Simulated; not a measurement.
# CH2B+ (triplet): correlated methods under varied settings

Aim: run CH2B+ (triplet) at one geometry under a spread of methods and options, and see what each costs and gives.

Method: the settings change from run to run; program: unnamed code, Gaussian basis.

13 further runs of the same task are left out: 2 that didn't finish, 11 set aside as unsound or not needed. Runs told in other sessions of the task aren't counted.

## Step 1: The geometry

The geometry is a PBE0/def2-TZVP stationary point (not a proven minimum) of the parent state, kept for this charge and spin.

4 atoms, charge 1, spin multiplicity 3.

Atoms are counted from 1 here; the program's logs count them from 0.

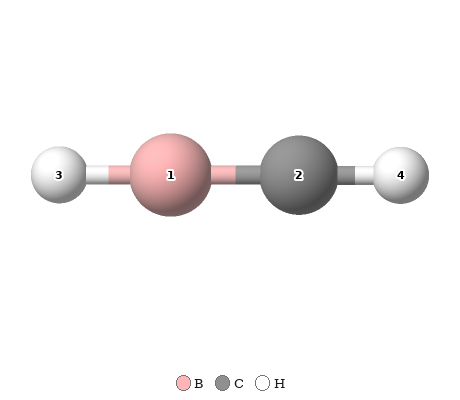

The structure; boron pink, carbon grey, hydrogen white; atoms are numbered from 1 in the order of the file.

## Step 2: BCCD on UHF/def2-SVP

in.yaml reads:

```yaml
crystal:
  periodic: [false, false, false]
  atoms:
    - {symbol: B, position_ang: [0.000000, 0.000000, 0.649311]}
    - {symbol: C, position_ang: [0.000000, 0.000000, -0.700735]}
    - {symbol: H, position_ang: [0.000000, 0.000000, 1.821771]}
    - {symbol: H, position_ang: [0.000000, 0.000000, -1.770347]}
basis:
  gaussian: {orbitals: def2-SVP}
total_charge: 1
magnetization: {spin_polarized: true, initial_magnetization: 2}
correlation: {method: bccd, electrons: outside_noble_gas, diis_vectors: 4}
accuracy: high
```

Launch:

```console
$ dft run in.yaml --threads 1 --pin off --events-out ev --progress --plain --max-ram 2393MiB
```

The log of the run:

```text
Functional definition: HF
  name "HF"
  cite "Fock, Z. Phys. 61, 126 (1930) doi:10.1007/BF01340294"
  parent pbe
  exchange = exact_x
  correlation = 0
753 factors; integrals over basis functions are off by at most 2.8e-9 eV
mean field evaluation 1: about -1720.2741 eV, gradient 1.2e1 eV
mean field evaluation 2: about -1720.2772 eV, gradient 1.2e1 eV
mean field evaluation 4: about -1721.2493 eV, gradient 1.0e0 eV
mean field evaluation 8: about -1721.2604 eV, gradient 2.6e-2 eV
mean field evaluation 16: about -1721.2569 eV, gradient 3.1e-1 eV
mean field -1721.26036479 eV, -63.2551516939 hartree, gradient 4.9e-8 eV, S^2 2.013585; 0 other end points of the search recorded, 0 dependent functions left out
2 core orbitals not correlated: weight in the atoms' cores, before any rotation towards them, 1.000 or more for the frozen orbitals, at most 0.000 for the correlated occupied ones
reference -1721.26036479 eV, -63.2551516939 hartree; 5, 3 occupied and 31, 33 virtual orbitals, 753 factors
second order -3.64679820 eV of doubles, -0.00000000 eV of singles
cycle   1  -4.21885888 eV  change   -5.7e-1 eV  update   4.9e-2
cycle   2  -4.40208601 eV  change   -1.8e-1 eV  update   1.9e-2
cycle   3  -4.40905326 eV  change   -7.0e-3 eV  update   6.0e-3
cycle   4  -4.40675152 eV  change    2.3e-3 eV  update   1.8e-3
cycle   5  -4.40700505 eV  change   -2.5e-4 eV  update   5.9e-4
cycle   6  -4.40705070 eV  change   -4.6e-5 eV  update   1.5e-4
cycle   7  -4.40707667 eV  change   -2.6e-5 eV  update   5.2e-5
cycle   8  -4.40706200 eV  change    1.5e-5 eV  update   1.5e-5
cycle   9  -4.40705995 eV  change    2.1e-6 eV  update   5.7e-6
cycle  10  -4.40705789 eV  change    2.1e-6 eV  update   2.3e-6
cycle  11  -4.40705790 eV  change   -5.3e-9 eV  update   7.6e-7
cycle  12  -4.40705815 eV  change   -2.6e-7 eV  update   2.2e-7
cycle  13  -4.40705826 eV  change   -1.1e-7 eV  update   9.4e-8
cycle  14  -4.40705831 eV  change   -4.5e-8 eV  update   3.8e-8
cycle  15  -4.40705830 eV  change    5.8e-9 eV  update   1.8e-8
cycle  16  -4.40705810 eV  change    2.0e-7 eV  update   5.9e-8
cycle  17  -4.40705808 eV  change    2.5e-8 eV  update   1.8e-8
cycle  18  -4.40705808 eV  change   -2.5e-9 eV  update   5.6e-9
cycle  19  -4.40705808 eV  change   -2.6e-9 eV  update   2.2e-9
cycle  20  -4.40705808 eV  change  -3.0e-10 eV  update  7.7e-10
Total energy: -1725.66742287 eV, -63.4171080911 hartree
```

Run time: 1.8 s. Hardware: 1 thread of Arm Neoverse V1, shared host.

From the report: ⟨S²⟩ of the determinant 2.014 (pure triplet: 2.00); correlation -4.4071 eV; largest double amplitude 0.06.

## Step 3: HF (ROHF)/def2-SVP

in.yaml reads:

```yaml
crystal:
  periodic: [false, false, false]
  atoms:
    - {symbol: B, position_ang: [0.000000, 0.000000, 0.649311]}
    - {symbol: C, position_ang: [0.000000, 0.000000, -0.700735]}
    - {symbol: H, position_ang: [0.000000, 0.000000, 1.821771]}
    - {symbol: H, position_ang: [0.000000, 0.000000, -1.770347]}
basis:
  gaussian: {orbitals: def2-SVP, fitting: {mean_field: def2-universal-jkfit}}
total_charge: 1
magnetization: {spin_polarized: false, initial_magnetization: 2}
hamiltonian: {xc: hf}
accuracy: high
output: {forces: true, orbitals: {seedname: orbitals}}
```

The command is unchanged.

The log of the run:

```text
Functional definition: HF
  name "HF"
  cite "Fock, Z. Phys. 61, 126 (1930) doi:10.1007/BF01340294"
  parent pbe
  exchange = exact_x
  correlation = 0
186 factors; integrals over basis functions are off by at most 2.1e-1 eV
mean field evaluation 1: about -1720.3068 eV, gradient 1.5e1 eV
mean field evaluation 2: about -1721.0515 eV, gradient 3.8e0 eV
mean field evaluation 4: about -1721.1220 eV, gradient 1.1e-1 eV
mean field evaluation 8: about -1721.1221 eV, gradient 1.6e-8 eV
mean field -1721.12212065 eV, -63.2500713154 hartree, gradient 1.6e-8 eV, S^2 2.000000; 0 other end points of the search recorded, 0 dependent functions left out
the calculation of the forces begins
reference -1721.12212065 eV, -63.2500713154 hartree; 7, 5 occupied and 31, 33 virtual orbitals, 186 factors
Total energy: -1721.12212065 eV, -63.2500713154 hartree
Atom 0 at     0.000000     0.000000     0.649311 Å, force     0.000000     0.000000     4.088901 eV/Å
Atom 1 at     0.000000     0.000000    -0.700735 Å, force    -0.000000    -0.000000    -3.747156 eV/Å
Atom 2 at     0.000000     0.000000     1.821771 Å, force     0.000000     0.000000     0.030166 eV/Å
Atom 3 at     0.000000     0.000000    -1.770347 Å, force     0.000000    -0.000000    -0.371911 eV/Å
Dipole moment:     0.000000    -0.000000     0.085793 e Å
```

Run time: 0.12 s. Hardware: 1 thread of Arm Neoverse V1, shared host.

## Step 4: MP2 on UHF/cc-pVDZ

in.yaml reads:

```yaml
crystal:
  periodic: [false, false, false]
  atoms:
    - {symbol: B, position_ang: [0.000000, 0.000000, 0.649311]}
    - {symbol: C, position_ang: [0.000000, 0.000000, -0.700735]}
    - {symbol: H, position_ang: [0.000000, 0.000000, 1.821771]}
    - {symbol: H, position_ang: [0.000000, 0.000000, -1.770347]}
basis:
  gaussian: {orbitals: cc-pVDZ, point_charges: [{charge: 1.00, position_ang: [4.685, 0.304, -0.834]}]}
total_charge: 1
magnetization: {spin_polarized: true, initial_magnetization: 2}
correlation: {method: mp2, electrons: all}
scf: {lower_state_search: off}
```

Launched as before.

The log of the run:

```text
Functional definition: HF
  name "HF"
  cite "Fock, Z. Phys. 61, 126 (1930) doi:10.1007/BF01340294"
  parent pbe
  exchange = exact_x
  correlation = 0
these checks for a lower state are left out or cut short: stability, starts, cluster_reference, orbital_swaps, neighbouring_geometries, increment
354 factors; integrals over basis functions are off by at most 1.2e-3 eV
mean field evaluation 1: about -1718.8814 eV, gradient 1.2e1 eV
mean field evaluation 2: about -1718.8827 eV, gradient 1.2e1 eV
mean field evaluation 4: about -1719.8940 eV, gradient 1.1e0 eV
mean field evaluation 8: about -1719.9054 eV, gradient 2.6e-2 eV
mean field -1719.90541717 eV, -63.2053582874 hartree, gradient 2.2e-6 eV, S^2 2.013537; 0 other end points of the search recorded, 0 dependent functions left out
reference -1719.90541717 eV, -63.2053582874 hartree; 7, 5 occupied and 31, 33 virtual orbitals, 354 factors
second order -3.67209490 eV of doubles, -0.00000000 eV of singles
Total energy: -1723.57751208 eV, -63.3403052861 hartree
Checks for a lower state left out: stability, starts, cluster_reference, orbital_swaps, neighbouring_geometries, increment
```

It took 0.15 s on 1 thread of Arm Neoverse V1, shared host.

From the report: ⟨S²⟩ of the determinant 2.014 (pure triplet: 2.00).

## Step 5: NEVPT4(SD)(4,5)/6-31G

in.yaml reads:

```yaml
crystal:
  periodic: [false, false, false]
  atoms:
    - {symbol: B, position_ang: [0.000000, 0.000000, 0.649311]}
    - {symbol: C, position_ang: [0.000000, 0.000000, -0.700735]}
    - {symbol: H, position_ang: [0.000000, 0.000000, 1.821771]}
    - {symbol: H, position_ang: [0.000000, 0.000000, -1.770347]}
basis:
  gaussian: {orbitals: 6-31G, point_charges: [{charge: -1.00, position_ang: [4.786, 0.564, -0.298]}]}
total_charge: 1
magnetization: {spin_polarized: false, initial_magnetization: 2}
correlation: {method: fic_nevpt4_sd, electrons: valence, active_space: {window: {electrons: 4, orbitals: 5}}}
```

Launched as before.

The log of the run:

```text
Functional definition: HF
  name "HF"
  cite "Fock, Z. Phys. 61, 126 (1930) doi:10.1007/BF01340294"
  parent pbe
  exchange = exact_x
  correlation = 0
317 factors; integrals over basis functions are off by at most 2.3e-4 eV
mean field evaluation 1: about -1724.1587 eV, gradient 1.4e1 eV
mean field evaluation 2: about -1724.1640 eV, gradient 1.4e1 eV
mean field evaluation 4: about -1724.8323 eV, gradient 1.7e0 eV
mean field evaluation 8: about -1724.8411 eV, gradient 1.7e-4 eV
mean field -1724.84108577 eV, -63.3867407627 hartree, gradient 1.8e-6 eV, S^2 2.000000; 0 other end points of the search recorded, 0 dependent functions left out
reference -1724.84108577 eV, -63.3867407627 hartree; 7, 5 occupied and 15, 17 virtual orbitals, 317 factors
state -1725.44974746 eV, -63.4091086672 hartree
state -1725.44974746 eV, -63.4091086672 hartree; corrected -1727.73906918 eV, -63.4932396889 hartree
state -1725.20245504 eV, -63.4000208384 hartree
state -1725.20245504 eV, -63.4000208384 hartree; corrected -1727.75157083 eV, -63.4936991159 hartree
state -1725.20245504 eV, -63.4000208384 hartree; corrected -1727.75157083 eV, -63.4936991159 hartree
the orbitals are reached from a further start. From the first start the search ends at -1725.44972288 eV, -63.4091077639 hartree
WARN: the results are in doubt because another end's mean lies 0.247 eV lower, and its corrected mean 0.013 eV higher
Total energy: -1727.75157083 eV, -63.4936991159 hartree
In doubt: another end's mean lies 0.247 eV lower, and its corrected mean 0.013 eV higher
```

Wall time 1.1 s (1 thread of Arm Neoverse V1, shared host).

From the report: 100 determinants; active occupations 1.99, 0.99, 0.99, 0.01, 0.01. The program marks this result as in doubt; its last lines say why.

## Step 6: CASSCF(6,6)/def2-SVP

in.yaml reads:

```yaml
crystal:
  periodic: [false, false, false]
  atoms:
    - {symbol: B, position_ang: [0.000000, 0.000000, 0.649311]}
    - {symbol: C, position_ang: [0.000000, 0.000000, -0.700735]}
    - {symbol: H, position_ang: [0.000000, 0.000000, 1.821771]}
    - {symbol: H, position_ang: [0.000000, 0.000000, -1.770347]}
basis:
  gaussian: {orbitals: def2-SVP, fitting: {mean_field: def2-universal-jkfit}}
total_charge: 1
magnetization: {spin_polarized: false, initial_magnetization: 2}
correlation: {active_space: {window: {electrons: 6, orbitals: 6}}}
accuracy: high
```

The command is unchanged.

The log of the run:

```text
Functional definition: HF
  name "HF"
  cite "Fock, Z. Phys. 61, 126 (1930) doi:10.1007/BF01340294"
  parent pbe
  exchange = exact_x
  correlation = 0
186 factors; integrals over basis functions are off by at most 2.1e-1 eV
mean field evaluation 1: about -1720.3068 eV, gradient 1.5e1 eV
mean field evaluation 2: about -1721.0515 eV, gradient 3.8e0 eV
mean field evaluation 4: about -1721.1220 eV, gradient 1.1e-1 eV
mean field evaluation 8: about -1721.1221 eV, gradient 1.6e-8 eV
mean field -1721.12212065 eV, -63.2500713154 hartree, gradient 1.6e-8 eV, S^2 2.000000; 0 other end points of the search recorded, 0 dependent functions left out
reference -1721.12212065 eV, -63.2500713154 hartree; 7, 5 occupied and 31, 33 virtual orbitals, 186 factors
state -1721.96165386 eV, -63.2809235917 hartree
2 active orbitals were swapped for others, from the solution at -1721.91426168 eV, -63.2791819614 hartree to that at -1721.96165386 eV, -63.2809235917 hartree; typed "places" are swapped only where nearly empty or full, and so, without "given_window_search", are "orbital_numbers", "shells" and a window whose orbitals a file names under [Active]
Total energy: -1721.96165386 eV, -63.2809235917 hartree
```

Run time: 1.7 s. Hardware: 1 thread of Arm Neoverse V1, shared host.

From the report: 400 determinants; active occupations 1.98, 1.98, 1.00, 1.00, 0.02, 0.02.

(Continued in part 2 of 2.)
